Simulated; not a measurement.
**ZnCl2 (I-42d):Lu_Zn, thermodynamic levels from a 72-atom cell**

Charge states of Lu_Zn in ZnCl2 (I-42d), set against the band edges. Model: a cell of 72 host atoms with 1 Zn taken out and 1 Lu put in.

Calculated with an electronic-structure code; place-levels on PBEsol runs: charge-transition levels and formation energies with image-charge correction and potential alignment at the atomic sites.

## (1) The starting structure

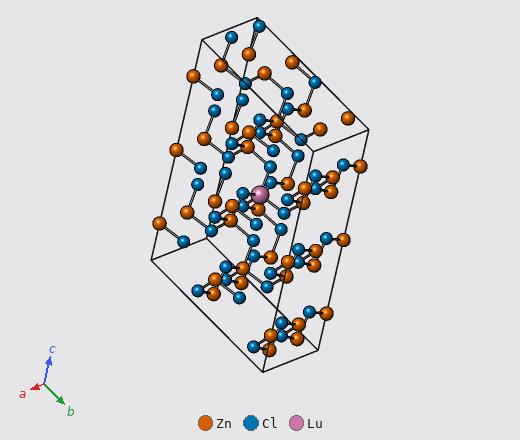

Start, viewed slightly off an axis; zinc orange, chlorine blue, lutetium pink. Bonds to atoms that aren't drawn are left out. Some periodic images of atoms are drawn too.

The cell holds 72 atoms: 23 Zn, 48 Cl and 1 Lu. Cell: a = 12.697 Å, b = 12.697 Å, c = 19.045 Å, α = 127.7°, β = 127.7°, γ = 77.2°. It derives from ZnCl2 (space group I-42d). Nearest the centre at fractional (0.375, 0.625, 0.500): Lu25 at 0.00 Å, Cl28 at 2.27 Å, Cl63 at 2.27 Å, Cl11 at 2.27 Å, Cl30 at 2.27 Å, Zn50 at 3.74 Å, Zn26 at 3.74 Å, Zn62 at 3.74 Å.

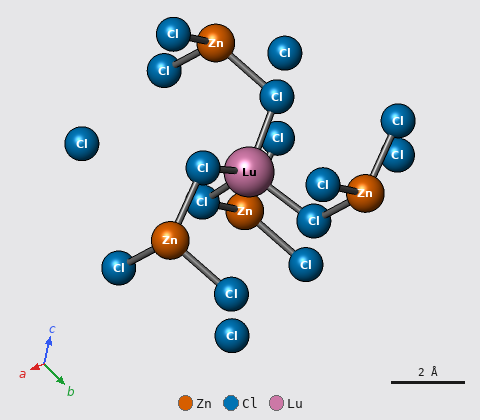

The atoms within 5 Å of the centre. Bonds to atoms that aren't drawn are left out.

The host's dielectric constants go in as inputs: (2.95, 2.95, 3.06) for the electrons alone, (4.67, 4.67, 6.19) with the ions, computed on the host (DFPT, PBEsol).

The cell's shortest repeat is 12.7 Å.

## (2) The runs of each charge state

A transition level is the Fermi level at which two charge states cost the same, so each charge needs its own total energy, at its own relaxed structure.

Each atom starts 0.03 Å or so off its site in a random direction. Forces are taken at one point at (¼, ¼, ¼). The cell holds 1 electron fewer than the neutral one, with a uniform background that keeps it neutral on the whole.

One state's input; the others differ in charge, spin, start and seed, and in occupations where the table says so.

File qp1.relax/input.yaml:

```yaml
crystal:
  lattice:
    - [-5.59994507, 5.59994507, 9.92403999]
    - [5.59994507, -5.59994507, 9.92403999]
    - [8.3999176, 8.3999176, -14.88605998]
  atoms:
    - { symbol: Zn, position: [0.375, 0.125, 0.16666667] }
    - { symbol: Zn, position: [0.0, 0.0, 0.0] }
[... 1 atom line left out ...]
    - { symbol: Cl, position: [0.4375, 0.17664245, 0.32609497] }
[... 1 atom line left out ...]
    - { symbol: Cl, position: [0.32335755, 0.3125, 0.17390503] }
[... 4 atom lines left out ...]
    - { symbol: Cl, position: [0.1875, 0.44835755, 0.3405717] }
    - { symbol: Cl, position: [0.32335755, 0.3125, 0.50723837] }
[... 8 atom lines left out ...]
    - { symbol: Cl, position: [0.05164245, 0.5625, 0.1594283] }
    - { symbol: Cl, position: [0.4375, 0.67664245, 0.32609497] }
[... 2 atom lines left out ...]
    - { symbol: Lu, position: [0.375, 0.625, 0.5] }
    - { symbol: Zn, position: [0.0, 0.5, 0.33333333] }
    - { symbol: Cl, position: [0.05164245, 0.5625, 0.49276163] }
    - { symbol: Cl, position: [0.4375, 0.67664245, 0.6594283] }
[... 1 atom line left out ...]
    - { symbol: Cl, position: [0.32335755, 0.8125, 0.50723837] }
[... 4 atom lines left out ...]
    - { symbol: Cl, position: [0.1875, 0.94835755, 0.67390503] }
[... 14 atom lines left out ...]
    - { symbol: Zn, position: [0.5, 0.0, 0.66666667] }
    - { symbol: Cl, position: [0.55164245, 0.0625, 0.82609497] }
[... 1 atom line left out ...]
    - { symbol: Cl, position: [0.6875, 0.44835755, 0.67390503] }
[... 4 atom lines left out ...]
    - { symbol: Cl, position: [0.9375, 0.67664245, 0.32609497] }
[... 3 atom lines left out ...]
    - { symbol: Zn, position: [0.5, 0.5, 0.33333333] }
    - { symbol: Cl, position: [0.55164245, 0.5625, 0.49276163] }
[... 4 atom lines left out ...]
    - { symbol: Zn, position: [0.5, 0.5, 0.66666667] }
[... 2 atom lines left out ...]
    - { symbol: Cl, position: [0.6875, 0.94835755, 0.67390503] }
    - { symbol: Cl, position: [0.82335755, 0.8125, 0.8405717] }
  host:
    repeats: [2, 2, 3]
    atoms:
      - { symbol: Zn, position: [0.75, 0.25, 0.5] }
      - { symbol: Zn, position: [0.0, 0.0, 0.0] }
      - { symbol: Cl, position: [0.1032849, 0.125, 0.4782849] }
      - { symbol: Cl, position: [0.875, 0.3532849, 0.9782849] }
      - { symbol: Cl, position: [0.375, 0.8967151, 0.0217151] }
      - { symbol: Cl, position: [0.6467151, 0.625, 0.5217151] }
total_charge: 1
basis:
  ecutwfc: 420
  xc_grid: 2
hamiltonian:
  xc: pbesol
kpoints:
  mp_grid: { grid: [1, 1, 1], shift: [0.25, 0.25, 0.25] }
scf:
  occupations: { method: fixed }
  max_iter: 100
output:
  forces: true
  charged_corrections:
    epsilon: [2.95, 2.95, 3.06]
    static_epsilon: [4.67, 4.67, 6.19]
    defect_position: [0.375, 0.625, 0.5]
relax:
  f_tol: 0.02
  max_steps: 80
  random_displacement: { amplitude: 0.03, seed: 6409 }
checkpoint:
  write: "../qp1.relax.run"
  compress: false
  write_wavefunctions: true
  write_every: 100000
```

Launch:

```console
> dft run input.yaml --threads 4 --pin off --max-ram 6594MiB --backend cpu --events-out ev --progress --plain --runs-dir out
```

The run of this state that the levels use, under PBEsol:

File qp1.point/input.yaml:

```yaml
crystal:
  checkpoint: "../qp1.relax.run"
  host: checkpoint
total_charge: 1
basis:
  ecutwfc: 420
  xc_grid: 2
hamiltonian:
  xc: pbesol
kpoints:
  mp_grid: { grid: [1, 1, 1], shift: [0.25, 0.25, 0.25] }
scf:
  occupations: { method: fixed }
  max_iter: 100
output:
  forces: true
  eigenvalues: true
  charged_corrections:
    epsilon: [2.95, 2.95, 3.06]
    static_epsilon: [4.67, 4.67, 6.19]
    defect_position: [0.375, 0.625, 0.5]
  eigenstates: { localisation: true }
  populations: true
  band_densities: [{ bands: [v1, v1] }, { bands: [c1, c1] }]
  write_density: true
  write_potential: true
  volumetric_format: npy
checkpoint:
  read: "../qp1.relax.run"
  write: "../qp1.point.run"
  compress: false
  write_wavefunctions: false
  write_every: 100000
```

Relaxations under PBEsol at one point at (¼, ¼, ¼); times on 4 threads of Arm Neoverse V2, shared host:

```csv
charge,moment (μB),occupations,outcome,steps,largest displacement against the far atoms (Å),time
0,1,fixed,converged,17,0.82,23 min
+1,0,fixed,converged,5,0.28,3.5 min
```

Single points under PBEsol at one point at (¼, ¼, ¼); times on 4 threads of Arm Neoverse V2, shared host:

```csv
charge,moment (μB),occupations,outcome,time
0,1,fixed,converged,92 s
+1,0,fixed,converged,41 s
```

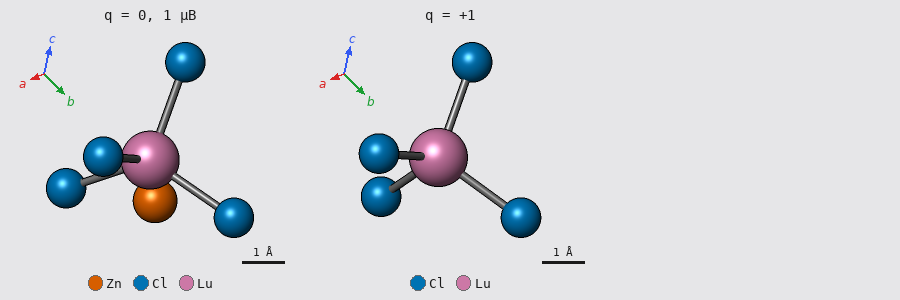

The structures near the centre after relaxation with PBEsol, by charge. Bonds to atoms that aren't drawn are left out.

Distances (Å) from Lu25 to the nearest atoms after relaxation with PBEsol:

```csv
charge,moment (μB),1.,2.,3.,4.,5.,6.
0,1,Cl 2.42,Cl 2.49,Cl 2.51,Cl 2.54,Zn 3.01,Cl 3.93
+1,0,Cl 2.45,Cl 2.45,Cl 2.45,Cl 2.45,Zn 3.99,Zn 3.99
```

## (3) place-levels, PBEsol

A charged cell interacts with its images and the background, and its potential has another zero than the host's. place-levels removes the first by a point-charge model, screened by the static dielectric constant since the ions have relaxed around the charge, and the second by comparing potentials at atoms far from the defect.

The host is a run of the defect-free crystal in the same cutoffs, grids and k-points, so that basis and sampling errors cancel in part in the differences. The host is run in a cell of 18 atoms on a matching mesh. Its band edges are searched through the zone by a band path, so the gap is smaller than, or equal to, that on the mesh. Chemical potentials are energies per atom of Zn (hcp) and Lu (hcp), run with the same functional and cutoff.

File levels.point.yaml:

```yaml
host:
  run: host.point.run
states: [q0_M1.point.run, qp1.point.run]
geometry_from:
  q0_M1.point.run: q0_M1.relax.run
  qp1.point.run: qp1.relax.run
  host.point.run: host.relax.run
chemical_potentials:
  Zn:
    energy: -3280.903852
    dataset: "<sha256 of the dataset>"
  Lu:
    energy: -14611.483177
    dataset: <sha256 of the dataset>
```

Launch:

```console
> dft place-levels levels.point.yaml -- --threads 4 --pin off --max-ram 6594MiB
```

Numbers of over 12 decimals in the logs are rounded to 6 here.

Output:

```text
(+1/0) 3.740 eV above the valence edge, 0.325 eV under the conduction edge
formation energy of charge +1: -4.884 eV with the Fermi level at the valence edge
formation energy of charge 0: -1.143 eV with the Fermi level at the valence edge
  edges by pbesol, gap 4.065 eV; the host is sampled to repeats of 15.84 Å
  the defect's cells are sampled to repeats of 15.84 Å, like sampling
  charge +1: -141077.7858 eV with its correction of +0.469 eV, at epsilon [4.67, 4.67, 6.19], aligned at sites: +0.1434 eV, mean over 35 atomic sites at or beyond 6.35 Å from the defect at [0.3750, 0.6250, 0.5000], with +0.000000 for the charge's moments and [...]
  charge 0: +0.012 eV for its dipole among its images, +0.000 omitted
  of states[1] (qp1.point.run): how wide its charge is, is not read beside other atoms or cores, and a band state would take no correction. [...]
  of states[0] (q0_M1.point.run): its displacements don't fall off away from the defect: farther atoms stand 0.046 Å off the host's places. [...]
```

It took 0.13 s on 4 threads of Arm Neoverse V2, shared host.

Levels between the charges placed, in eV above the valence top:

```csv
,gap (eV),(+1/0)
PBEsol,4.07,3.74
```

Corrections by state:

```csv
charge,moment (μB),image terms and alignment (eV),band filling (eV),ε used,"over the lowest of its charge, as the program ranks them, band filling apart (eV)"
+1,0.0,0.469,-,"principal values (4.67, 4.67, 6.19)",0.000
0,1.0,0.012,-,-,0.000
```

From the program's caveats on the states, each cut to its opening words:

- charge +1: how wide its charge is, is not read beside other atoms or cores, and a band state would take no correction
- charge +1: its displacements don't fall off away from the defect: farther atoms stand 0.031 Å off the host's places
- charge 0 (1 μB): its displacements don't fall off away from the defect: farther atoms stand 0.046 Å off the host's places
- charge 0 (1 μB): flagged: stability check not made

The host's formation energy from the elements is -1.186 eV per atom; it sets how far the chemical potentials can move.

Limit set by the element alone; other compounds of these elements are not counted. Chemical potentials from the elements' reference states: Cl 0.00 eV, Zn -3.56 eV, Lu 0.00 eV. Formation energies (Cl-rich), with the Fermi level at the valence top and at the conduction bottom (gap 4.07 eV):

```csv
charge,at valence top (eV),at conduction bottom (eV),correction included (eV)
+1,-8.44,-4.38,0.47
0,-4.70,-4.70,0.01
```

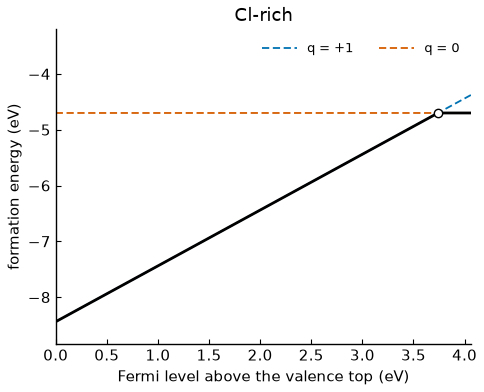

Formation energy against Fermi level; the thick line follows the lowest charge state and circles mark the transition levels.

Limit set by the element alone; other compounds of these elements are not counted. Chemical potentials from the elements' reference states: Zn 0.00 eV, Cl -1.78 eV, Lu 0.00 eV. Formation energies (Zn-rich), with the Fermi level at the valence top and at the conduction bottom (gap 4.07 eV):

```csv
charge,at valence top (eV),at conduction bottom (eV),correction included (eV)
+1,-4.88,-0.82,0.47
0,-1.14,-1.14,0.01
```

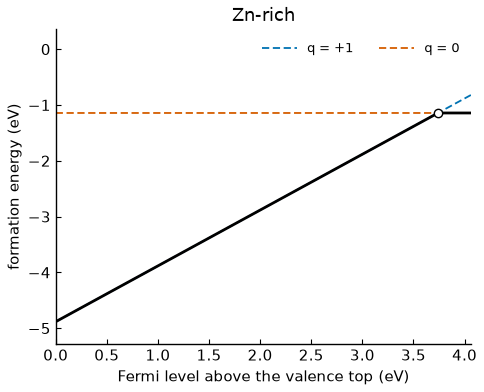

Formation energy against Fermi level; the thick line follows the lowest charge state and circles mark the transition levels.

## (4) Another choice

In this try the input is made faulty on purpose, to show what that does.

Another version of the file is tried.

levels.try0.yaml is levels.point.yaml with these lines changed:

```diff
+defect_position:
+  qp1.point.run: [0.625, 0.875, 0.75]
```

Launch:

```console
> dft place-levels levels.try0.yaml -- --threads 4 --pin off --max-ram 6594MiB
```

Output:

```text
Error: states: the alignment at the far atoms does not stand for every charged run (states[1] (qp1.point.run): no potential alignment: what the cell's atoms and the host's sites leave over but for strayed atoms and the sites that these left (strays included: [...]
```

It took 0.12 s on 4 threads of Arm Neoverse V2, shared host.

The change: the charge placed away from the defect.

No levels were formed: the file was rejected.

## (5) What came out

```json
{"gap of the host": "4.07 eV (PBEsol)", "level (plus 1/0)": "3.74 eV above the valence top", "lowest of the charges placed, just above the valence top (0.02 eV)": "+1", "lowest of the charges placed, just below the conduction bottom (0.02 eV)": "0", "lowest formation energy at mid-gap of the charges run, Cl-rich": "-6.41 eV", "lowest formation energy at mid-gap of the charges run, Zn-rich": "-2.85 eV"}
```

Of the charges placed (0 and +1), the lowest changes at 3.74 eV (+1/0) above the valence top, in a gap of 4.07 eV. (+1/0) lies nearer to a band edge than the share of the finite-size correction in it (0.46 eV), and that correction holds for a localised charge alone. Charges above +1 and below 0 were not placed, so these runs say nothing of levels that involve them. States placed: +1 at 0 μB; 0 at 1 μB. Other spin states or structures, where not listed, weren't placed. Lu is taken at its element; compounds, which aren't counted here, bound the chemical potentials and would shift these formation energies. The lowest formation energy (Cl-rich and Zn-rich) is negative across the gap, so the defect would form by itself: these chemical potentials lie beyond what competing compounds allow, or the host is unstable against it. What this leaves open: one k-point off the zone centre stands for the whole zone; PBEsol makes the gap too small and tends to spread out bound carriers; where a gas molecule sets a chemical potential or the host's formation energy, its binding is uncorrected; spin–orbit coupling, which can matter with heavy atoms, is left out.

[Logs are printed without paths, hosts, clocks, repeated set-up lines and the standing remarks that a program may print on its own settings, such as how far it seeks lower states.]

[Hosts, paths, dates, database ids (printed as entryN), source tags and the programs' standing remarks are cut or masked in the printed files.]

[Where a table of states has a column of steps, it counts the stored structures, which are thinned; the runs took as many ionic steps or more.]

[A defect's name tells the site on which it was built; relaxed atoms can leave that site.]

[For some hosts the program warned that the k-mesh of the response run may be too coarse for force constants and the static dielectric constant; such warnings are not shown here.]
